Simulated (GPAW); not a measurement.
The Se K edge of atom 4 in Cd2TeSe (P3m1), with 1 Cd at 2.66 Å and 3 Cd at 2.71 Å (tetrahedral, site symmetry 3m), was computed in 2 ways: excited-electron core hole (neutral cell) and no core hole. Program and functional: GPAW, LDA, Gaussian full width 2.33 eV up to 4 eV, rising linearly to 3.5 eV at 25 eV; cells of 4 and 12 atoms (the run without a hole in the smaller).

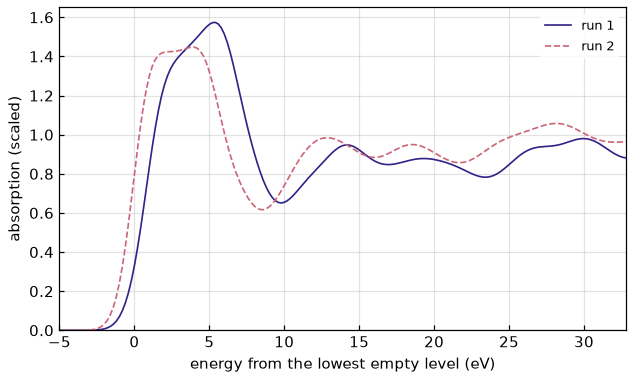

Each run is counted from its own lowest empty level or Fermi level and scaled to a mean of 1 over its first 20 eV.

Which run is which?

Run 1: no core hole (area from −2 to 6 eV 7.7, main maxima 5.4 eV (1.57), 14.2 eV (0.95) and 19.4 eV (0.88)). Run 2: excited-electron core hole (neutral cell) (area from −2 to 6 eV 8.5, main maxima 3.8 eV (1.45), 12.8 eV (0.98), 18.6 eV (0.95) and 28.2 eV (1.06)). With each curve scaled to its own mean, the area from −2 to 6 eV with the hole is 8.5 against 7.7, and the centre of weight from −1 to 20 eV moves by -0.1 eV (first and strongest maxima below 20 eV: 5.4 eV (1.57), 14.2 eV (0.95) and 19.4 eV (0.88) without the hole, 3.8 eV (1.45), 12.8 eV (0.98) and 18.6 eV (0.95) with it); the shape changes all the same, by 21 % r.m.s.

Measured cost of the runs behind these results (GPAW, LDA, Cd2TeSe, cutoff 430 eV), all on 4 MPI ranks of Arm Neoverse V2, shared host:

| run | atoms | k-mesh | spectrum's k-mesh | empty bands | core hole | wall time |
| --- | --- | --- | --- | --- | --- | --- |
| SCF | 4 | 6×6×4 | – | – | – | 15 s |
| core-level spectrum | 4 | 9×9×5 | 7×7×4 | 79 | – | 1.9 min |
| core-level spectrum | 12 | 4×4×4 | 4×4×4 | 231 | XCH | 17 min |

[Hosts, paths, dates, database ids (printed as entryN), source tags and the programs' standing remarks are cut or masked in the printed files.]

[Lists of maxima count a maximum above −3 eV only where it reaches 4 % of the highest in the window and stands out from its surroundings by 2 % of it (1.5 % where it reaches 55 %); shoulders and weaker maxima are passed over, and of the rest the first, up to two pre-edge ones and the few strongest are named.]
